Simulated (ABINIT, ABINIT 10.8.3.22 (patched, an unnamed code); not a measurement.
## A GW run on NaMgF3 (Pm-3m) in ABINIT, with inputs changed

Aim: change inputs of a GW run on NaMgF3 (Pm-3m) and see what moves.

Calculated with ABINIT 10.8.3.22 (patched build); LDA and many-body steps on it, plane waves.

## 1. Set-up

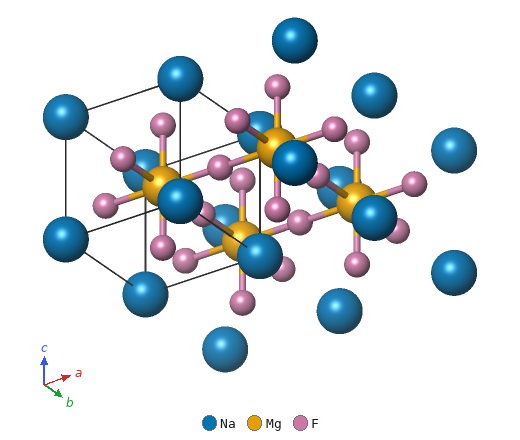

Start, viewed from a free direction; sodium blue, magnesium orange, fluorine pink. 2×2×1 cells are drawn. Some periodic images of atoms are drawn too.

The cell and positions are those that the Materials Project relaxed with its own functionals (PBE, PBE+U or r2SCAN), kept fixed.

## 2. Screening, 2×2×2 mesh, 60 bands, screening to 114.3 eV

This step: ABINIT 10.8.3.22 (patched build); RPA screening on LDA, plane waves, norm-conserving pseudopotentials.

The RPA dielectric matrix is built and inverted for each q.

run.abi

```
acell 3*1.0 Angstrom
rprim 
  3.950839000000 0.000000000000 0.000000000000
  0.000000000000 3.950839000000 0.000000000000
  0.000000000000 0.000000000000 3.950839000000
ntypat 3
znucl 11 12 9
natom 5
typat 1 2 3 3 3
xred 
  0.000000000000 0.000000000000 0.000000000000
  0.500000000000 0.500000000000 0.500000000000
  0.500000000000 0.500000000000 0.000000000000
  0.500000000000 0.000000000000 0.500000000000
  0.000000000000 0.500000000000 0.500000000000
pp_dirpath "pseudos"
pseudos "Na.upf, Mg.upf, F.upf"
ecut 38
ngkpt 2 2 2
nshiftk 1
shiftk 0 0 0
kptopt 1
chksymbreak 0
istwfk *1
occopt 1
irdwfk 1
optdriver 3
nband 60
ecuteps 4.2
inclvkb 2
awtr 1
symchi 1
indata_prefix "in"
outdata_prefix "out"
tmpdata_prefix "tmp"
```

The run is started by

```bash
> abinit run.abi > log
```

The log of the run:

```text
.Version 10.8.3.22 of ABINIT. v10.8.2 released Aug 2026.

 Symmetries : space group Pm -3 m (#221); Bravais cP (primitive cubic)
[... echo of the input left out ...]
== DATASET  1 ==================================================================
-   mpi_nproc: 1, omp_nthreads: -1 (-1 if OMP is not activated)

--- !DatasetInfo
iteration_state: {dtset: 1, }
dimensions: {natom: 5, nkpt: 4, mband: 60, nsppol: 1, nspinor: 1, nspden: 1, mpw: 4700, }
cutoff_energies: {ecut:  38.0, pawecutdg:  -1.0, }
electrons: {nelect:   4.00000000E+01, charge:   0.00000000E+00, occopt:   1.00000000E+00, tsmear:   1.00000000E-02, }

 SCREENING: Calculation of the susceptibility and dielectric matrices

 Based on a program developped by R.W. Godby, V. Olevano, G. Onida, and L. Reining.
 Incorporated in ABINIT by V. Olevano, G.-M. Rignanese, and M. Torrent.
.Using double precision arithmetic ; gwpc =  8

[... cell and pseudopotentials left out ...]
--------------------------------------------------------------------------------

 ==== K-mesh for the wavefunctions ====
 Number of points in the irreducible wedge :     4
[... list of points left out ...]
 Together with 48 symmetry operations and time-reversal symmetry
 yields     8 points in the full Brillouin Zone.

 ==== Q-mesh for the screening function ====
 Number of points in the irreducible wedge :     4
[... list of points left out ...]
 Together with 48 symmetry operations and time-reversal symmetry
 yields     8 points in the full Brillouin Zone.

 setmesh: FFT mesh size selected  =    27x   27x   27
          total number of points  =        19683

 vcoul_init : cutoff-mode = AUXILIARY_FUNCTION
 q-points for optical limit:   1
     1)      0.000010    0.000020    0.000030

- screening: taking advantage of time-reversal symmetry
- Maximum band index for partially occupied states nbvw = 20
- Remaining bands to be divided among processors   nbcw = 40
- Number of bands treated by each node ~40

 Number of electrons calculated from density =   40.0000; Expected =   40.0000
 average of density, n =  0.096116
 r_s =    1.3543
 omega_plasma =   29.9057 [eV]

 calculating chi0 at frequencies [eV] :
  1    0.000000E+00    0.000000E+00
  2    0.000000E+00    2.990565E+01

--------------------------------------------------------------------------------
  q-point number  1        q = ( 0.000000, 0.000000, 0.000000) [r.l.u.]
--------------------------------------------------------------------------------
[... chi0 elements left out ...]
 For q-point:  0.000010 0.000020 0.000030
  dielectric constant =   1.9437
  dielectric constant without local fields =   2.0265

  Average fulfillment of the sum rule on Im[epsilon] for q-point    1 :     26.26  [%]
[... wings left out ...]
  q-point number  2        q = ( 0.500000, 0.000000, 0.000000) [r.l.u.]
--------------------------------------------------------------------------------
[... chi0 elements left out ...]
  Average fulfillment of the sum rule on Im[epsilon] for q-point    2 :     33.29  [%]

 [... 2 further q-points ...]
```

It took 11 s on 1 MPI rank of Arm Neoverse V2, shared host; peak memory 0.21 GiB.

This step gave:

| Item | Value |
| --- | --- |
| ε∞ with local fields, on this mesh, along the program's q direction | 1.944 |
| the same without local fields | 2.026 |
| plasma frequency | 29.91 eV |
| plane waves in the screening matrix | 171 |

Local fields lower ε∞ by 4 %. On a Γ-centred mesh this coarse the value itself is usually too large, while a short band sum pulls it down.

## 3. Base

The self-energy is evaluated for the states that the input lists, and the levels follow from it, in one-shot runs by the linearised quasiparticle equation.

This step: G0W0 on LDA, plane waves, norm-conserving pseudopotentials.

Changes to run.abi since step 2:

```diff
@@ -26,8 +26,17 @@
 irdwfk 1
-optdriver 3
+optdriver 4
 nband 60
+gwcalctyp 0
+ecutsigx 38
+symsigma 1
+nkptgw 2
+kptgw 
+  0.5000000000 0.5000000000 0.5000000000
+  0.0000000000 0.0000000000 0.0000000000
+bdgw 
+  18 24
+  18 22
 ecuteps 4.2
-inclvkb 2
-awtr 1
-symchi 1
+irdscr 1
+ppmodel 1
 indata_prefix "in"
```

The run is started by

```bash
> abinit run.abi > log
```

The log of the run:

```text
.Version 10.8.3.22 of ABINIT. v10.8.2 released Aug 2026.

 Symmetries : space group Pm -3 m (#221); Bravais cP (primitive cubic)
[... echo of the input left out ...]
== DATASET  1 ==================================================================
-   mpi_nproc: 1, omp_nthreads: -1 (-1 if OMP is not activated)

--- !DatasetInfo
iteration_state: {dtset: 1, }
dimensions: {natom: 5, nkpt: 4, mband: 60, nsppol: 1, nspinor: 1, nspden: 1, mpw: 4700, }
cutoff_energies: {ecut:  38.0, pawecutdg:  -1.0, }
electrons: {nelect:   4.00000000E+01, charge:   0.00000000E+00, occopt:   1.00000000E+00, tsmear:   1.00000000E-02, }

 SIGMA: Calculation of the GW corrections

 Based on a program developped by R.W. Godby, V. Olevano, G. Onida, and L. Reining.
 Incorporated in ABINIT by V. Olevano, G.-M. Rignanese, and M. Torrent.
.Using double precision arithmetic ; gwpc =  8

[... cell and pseudopotentials left out ...]
--------------------------------------------------------------------------------

 ==== K-mesh for the wavefunctions ====
 Number of points in the irreducible wedge :     4
[... list of points left out ...]
 Together with 48 symmetry operations and time-reversal symmetry
 yields     8 points in the full Brillouin Zone.

 ==== Q-mesh for screening function ====
 Number of points in the irreducible wedge :     4
[... list of points left out ...]
 Together with 48 symmetry operations and time-reversal symmetry
 yields     8 points in the full Brillouin Zone.

 vcoul_init : cutoff-mode = AUXILIARY_FUNCTION
 q-points for optical limit:   1
     1)      0.000010    0.000020    0.000030
 setmesh: FFT mesh size selected  =    45x   45x   45
          total number of points  =        91125

 Number of electrons calculated from density =   40.0000; Expected =   40.0000
 average of density, n =  0.096116
 r_s =    1.3543
 omega_plasma =   29.9057 [eV]

 === KS Band Gaps ===
  >>>> For spin  1
   Minimum direct gap =   6.1069 [eV], located at k-point      :   0.0000  0.0000  0.0000
   Fundamental gap    =   5.6505 [eV], Top of valence bands at :   0.5000  0.5000  0.5000
                                       Bottom of conduction at :   0.0000  0.0000  0.0000
 SIGMA fundamental parameters:
 PLASMON POLE MODEL  1
 number of plane-waves for SigmaX                 4697
 number of plane-waves for SigmaC and W            171
 number of plane-waves for wavefunctions          4697
 number of bands                                    60
 number of independent spin polarizations            1
 number of spinorial components                      1
 number of k-points in IBZ                           4
 number of q-points in IBZ                           4
 number of symmetry operations                      48
 number of k-points in BZ                            8
 number of q-points in BZ                            8
 number of frequencies for dSigma/dE                 9
 frequency step for dSigma/dE [eV]                0.25
 number of omega for Sigma on real axis              0
 max omega for Sigma on real axis  [eV]           0.00
 zcut for avoiding poles [eV]                     0.10

 EPSILON^-1 parameters (SCR file):
 dimension of the eps^-1 matrix on file            171
 dimension of the eps^-1 matrix used               171
 number of plane-waves for wavefunctions          4697
 number of bands                                    60
 number of q-points in IBZ                           4
 number of frequencies                               2
 number of real frequencies                          1
 number of imag frequencies                          1

 matrix elements of self-energy operator (all in [eV])

 Perturbative Calculation

--- !SelfEnergy_ee
iteration_state: {dtset: 1, }
kpoint     : [   0.500,    0.500,    0.500, ]
spin       : 1
KS_gap     :    9.965
QP_gap     :   14.701
Delta_QP_KS:    4.736
data: !SigmaeeData |
     Band     E0 <VxcDFT>   SigX SigC(E0)      Z dSigC/dE  Sig(E)    E-E0       E
       18  -1.120 -22.707 -30.255   4.935   0.821  -0.217 -24.854  -2.147  -3.267
       19  -1.120 -22.707 -30.255   4.935   0.821  -0.217 -24.854  -2.147  -3.267
       20  -1.120 -22.707 -30.255   4.935   0.821  -0.217 -24.854  -2.147  -3.267
       21   8.845  -8.476  -3.052  -2.566   0.906  -0.104  -5.887   2.589  11.434
       22  11.369 -10.675  -4.721  -2.708   0.895  -0.117  -7.770   2.905  14.274
       23  11.369 -10.675  -4.721  -2.708   0.895  -0.117  -7.770   2.905  14.274
[...]
--- !SelfEnergy_ee
iteration_state: {dtset: 1, }
kpoint     : [   0.000,    0.000,    0.000, ]
spin       : 1
KS_gap     :    6.107
QP_gap     :   10.615
Delta_QP_KS:    4.508
data: !SigmaeeData |
     Band     E0 <VxcDFT>   SigX SigC(E0)      Z dSigC/dE  Sig(E)    E-E0       E
[...]
20  -1.576 -22.397 -29.913   4.860   0.823  -0.215 -24.583  -2.186  -3.763
       21   4.530 -10.163  -5.208  -2.377   0.901  -0.110  -7.840   2.322   6.853
       22  11.776 -12.005  -5.502  -2.811   0.897  -0.115  -8.695   3.310  15.086

== END DATASET(S) ==============================================================
================================================================================

 -outvars: echo values of variables after computation  --------
           etotal      0.0000000000E+00
            nband          60
             nkpt           4
          spgroup         221
 [... the other variables as echoed above ...]

 Calculation completed.
```

Elapsed: 6.5 s, on 1 MPI rank; peak memory 0.25 GiB.

Numbers from this step:

| Item | Value |
| --- | --- |
| G0W0 gap on the points computed | 10.12 eV |
| starting gap on the mesh | 5.650 eV |
| k of the valence top | 0.5, 0.5, 0.5 |
| k of the conduction bottom | 0, 0, 0 |
| Z at the valence top | 0.821 |
| Z at the conduction bottom | 0.901 |
| least direct G0W0 gap on the computed points | 10.62 eV |

The gap on the mesh goes from 5.65 eV to 10.12 eV, a correction of +4.47 eV.

## 4. Scissors in G

Changes to run.abi since step 3:

```diff
@@ -41,2 +41,3 @@
 ppmodel 1
+mbpt_sciss 0.5 eV
 indata_prefix "in"
```

The run is started by

```bash
> abinit run.abi > log
```

The log of the run:

```text
.Version 10.8.3.22 of ABINIT. v10.8.2 released Aug 2026.

 Symmetries : space group Pm -3 m (#221); Bravais cP (primitive cubic)
[... echo of the input left out ...]
== DATASET  1 ==================================================================
-   mpi_nproc: 1, omp_nthreads: -1 (-1 if OMP is not activated)

--- !DatasetInfo
iteration_state: {dtset: 1, }
dimensions: {natom: 5, nkpt: 4, mband: 60, nsppol: 1, nspinor: 1, nspden: 1, mpw: 4700, }
cutoff_energies: {ecut:  38.0, pawecutdg:  -1.0, }
electrons: {nelect:   4.00000000E+01, charge:   0.00000000E+00, occopt:   1.00000000E+00, tsmear:   1.00000000E-02, }

 SIGMA: Calculation of the GW corrections

 Based on a program developped by R.W. Godby, V. Olevano, G. Onida, and L. Reining.
 Incorporated in ABINIT by V. Olevano, G.-M. Rignanese, and M. Torrent.
.Using double precision arithmetic ; gwpc =  8

[... cell and pseudopotentials left out ...]
--------------------------------------------------------------------------------

 ==== K-mesh for the wavefunctions ====
 Number of points in the irreducible wedge :     4
[... list of points left out ...]
 Together with 48 symmetry operations and time-reversal symmetry
 yields     8 points in the full Brillouin Zone.

 ==== Q-mesh for screening function ====
 Number of points in the irreducible wedge :     4
[... list of points left out ...]
 Together with 48 symmetry operations and time-reversal symmetry
 yields     8 points in the full Brillouin Zone.

 vcoul_init : cutoff-mode = AUXILIARY_FUNCTION
 q-points for optical limit:   1
     1)      0.000010    0.000020    0.000030
 setmesh: FFT mesh size selected  =    45x   45x   45
          total number of points  =        91125

 Number of electrons calculated from density =   40.0000; Expected =   40.0000
[...]
max omega for Sigma on real axis  [eV]           0.00
 zcut for avoiding poles [eV]                     0.10
 scissor energy [eV]                              0.50

 EPSILON^-1 parameters (SCR file):
 dimension of the eps^-1 matrix on file            171
 dimension of the eps^-1 matrix used               171
 number of plane-waves for wavefunctions          4697
 number of bands                                    60
 number of q-points in IBZ                           4
 number of frequencies                               2
 number of real frequencies                          1
 number of imag frequencies                          1

 matrix elements of self-energy operator (all in [eV])

 Perturbative Calculation

--- !SelfEnergy_ee
iteration_state: {dtset: 1, }
kpoint     : [   0.500,    0.500,    0.500, ]
spin       : 1
KS_gap     :    9.965
QP_gap     :   14.741
Delta_QP_KS:    4.776
data: !SigmaeeData |
     Band     E0 <VxcDFT>   SigX SigC(E0)      Z dSigC/dE  Sig(E)    E-E0       E
       18  -1.120 -22.707 -30.255   4.943   0.822  -0.217 -24.848  -2.141  -3.261
       19  -1.120 -22.707 -30.255   4.943   0.822  -0.217 -24.848  -2.141  -3.261
       20  -1.120 -22.707 -30.255   4.943   0.822  -0.217 -24.848  -2.141  -3.261
[...]
--- !SelfEnergy_ee
iteration_state: {dtset: 1, }
kpoint     : [   0.000,    0.000,    0.000, ]
spin       : 1
KS_gap     :    6.107
QP_gap     :   10.655
Delta_QP_KS:    4.548
data: !SigmaeeData |
     Band     E0 <VxcDFT>   SigX SigC(E0)      Z dSigC/dE  Sig(E)    E-E0       E
[...]
21   4.530 -10.163  -5.208  -2.382   0.901  -0.110  -7.795   2.368   6.898
       22  11.776 -12.005  -5.502  -2.814   0.897  -0.115  -8.645   3.360  15.136

== END DATASET(S) ==============================================================
================================================================================

 -outvars: echo values of variables after computation  --------
           etotal      0.0000000000E+00
            nband          60
             nkpt           4
          spgroup         221
 [... the other variables as echoed above ...]

 Calculation completed.
```

The job ended after 6.5 s (1 MPI rank; peak memory 0.25 GiB).

Numbers from this step:

- G0W0 gap on the points computed: 10.16 eV
- starting gap on the mesh: 5.650 eV
- k of the valence top: 0.5, 0.5, 0.5
- k of the conduction bottom: 0, 0, 0
- Z at the valence top: 0.822
- Z at the conduction bottom: 0.901
- least direct G0W0 gap on the computed points: 10.65 eV

## 5. More bands than the file holds

Changes to run.abi since step 4:

```diff
@@ -27,3 +27,3 @@
 optdriver 4
-nband 60
+nband 360
 gwcalctyp 0
@@ -41,3 +41,2 @@
 ppmodel 1
-mbpt_sciss 0.5 eV
 indata_prefix "in"
```

The run is started by

```bash
> abinit run.abi > log
```

The log of the run:

```text
.Version 10.8.3.22 of ABINIT. v10.8.2 released Aug 2026.

 Symmetries : space group Pm -3 m (#221); Bravais cP (primitive cubic)
================================================================================
 Values of the parameters that define the memory need of the present run
     intxc =       0    ionmov =       0      iscf =       7    lmnmax =       5
     lnmax =       5     mgfft =      45  mpssoang =       3    mqgrid =    3001
     natom =       5  nloc_mem =       1    nspden =       1   nspinor =       1
    nsppol =       1      nsym =      48    n1xccc =    2501    ntypat =       3
    occopt =       1   xclevel =       1
-    mband =         360        mffmem =           1         mkmem =           4
       mpw =        4700          nfft =       91125          nkpt =           4
================================================================================
  Rough estimation (10% accuracy) of disk space for files :
================================================================================

--------------------------------------------------------------------------------
------------- Echo of variables that govern the present computation ------------
--------------------------------------------------------------------------------
 -outvars: echo values of preprocessed input variables --------
            acell      1.8897261259E+00  1.8897261259E+00  1.8897261259E+00 Bohr

             bdgw          18      24      18      22
      chksymbreak           0
             ecut      3.80000000E+01 Hartree
          ecuteps      4.20000000E+00 Hartree
         ecutsigx      3.80000000E+01 Hartree
          ecutwfn      3.80000000E+01 Hartree
-          fftalg         112
           irdscr           1
           irdwfk           1

[...]
.Using double precision arithmetic ; gwpc =  8

 Real(R)+Recip(G) space primitive vectors, cartesian coordinates (Bohr,Bohr^-1):
 R(1)=  7.4660037  0.0000000  0.0000000  G(1)=  0.1339405  0.0000000  0.0000000
 R(2)=  0.0000000  7.4660037  0.0000000  G(2)=  0.0000000  0.1339405  0.0000000
 R(3)=  0.0000000  0.0000000  7.4660037  G(3)=  0.0000000  0.0000000  0.1339405
 Unit cell volume ucvol=  4.1616409E+02 bohr^3
 Angles (23,13,12)=  9.00000000E+01  9.00000000E+01  9.00000000E+01 degrees

--- Pseudopotential description ------------------------------------------------
- Na Generated using ONCVPSP code by D. R. Hamann
- 11.00000   9.00000  180309                  znucl, zion, pspdat
12 -1012 1 -1 1968                            pspcod,pspxc,lmax,lloc,mmax
     nproj     2     2     0
  pspatm : epsatm=    9.37365322
         --- l  ekb(1:nproj) -->
[...]
pspatm: atomic psp has been read  and splines computed

- Mg Generated using ONCVPSP code by D. R. Hamann
- 12.00000  10.00000  180309                  znucl, zion, pspdat
12 -1012 1 -1 1510                            pspcod,pspxc,lmax,lloc,mmax
     nproj     2     2     0
  pspatm : epsatm=    9.23542517
         --- l  ekb(1:nproj) -->
[...]
pspatm: atomic psp has been read  and splines computed

- F Generated using ONCVPSP code by D. R. Hamann
-  9.00000   7.00000  201202                  znucl, zion, pspdat
12 -1012 2 -1 824                             pspcod,pspxc,lmax,lloc,mmax
     nproj     2     2     1
  pspatm : epsatm=    4.94580260
         --- l  ekb(1:nproj) -->
             0    6.487052    1.061847
             1   -4.029087   -1.312559
             2   -2.364936
 pspatm: atomic psp has been read  and splines computed

   1.33785945E+03                                ecore*ucvol(ha*bohr**3)
--------------------------------------------------------------------------------

--- !ERROR
message: |
    Number of bands stored WFK file is less than required.
    WFK mband: 132, self-energy nband: 360

--- from the log ---
Number of bands stored WFK file is less than required.
    WFK mband: 132, self-energy nband: 360
```

Elapsed: 1.5 s, on 1 MPI rank; peak memory 0.05 GiB.

The run stopped with an error after 1.5 s.

The program's words: Number of bands stored WFK file is less than required. WFK mband: 132, self-energy nband: 360

The fault put into this input: more bands than the file holds.

## 6. Side by side

Times are wall times on 1 MPI rank of Arm Neoverse V2, shared host, good to a factor of about two. A run's time includes the screening step that it read.

```csv
run,mesh,bands,screening cutoff (eV),DFT gap (eV),gap on the mesh (eV),direct (eV),ε∞ used,time
base,2×2×2,60,114.3,5.650,10.120,10.616,1.94,18 s
scissors in G,2×2×2,60,114.3,5.650,10.159,10.655,1.94,18 s
```

## 7. Outcome

```yaml
base: 10.120 eV
scissors_in_g: 10.159 eV
known_limits: not at the basis limit; coarse k mesh
```

What this shows: Scissors in G: +0.039 eV against base (keys changed: mbpt_sciss). Bands and cutoff are finite, so the gap is not at the basis limit. The miss can reach some tenths of an eV and take either sign; the mesh is an error of its own. In the G0W0 runs levels were corrected at 2 k points alone, so a gap called «on the mesh» is the least over those, and an edge elsewhere would be missed. The 2×2×2 mesh is coarse for this cell, which bears on the long-range parts of exchange and screening. This is the ideal cubic cell; many perovskites, halides above all, are cubic only on average, and local tilts or off-centring can widen the gap.

[Paths, hosts, dates, memory and timing lines, banners, echoed tables and standing remarks are left out of the program output.]

[Logs are printed without paths, hosts, clocks, repeated set-up lines and the standing remarks that a program may print on its own settings, such as how far it seeks lower states.]

[Runs of the session that timed out or met a known fault of the program may be left out.]

[Hosts, paths, dates, database ids (printed as entryN), source tags and the programs' standing remarks are cut or masked in the printed files.]

[G0W0 gaps are taken among the corrected bands and points alone; a level outside them can change the order at an edge.]

[Where the unnamed code stands beside ABINIT at settings called matched, ABINIT's density can come from a denser mesh and the files from another edition; pairs whose starting gaps differed by over 0.03 eV were left out, so agreement reads better than it is.]
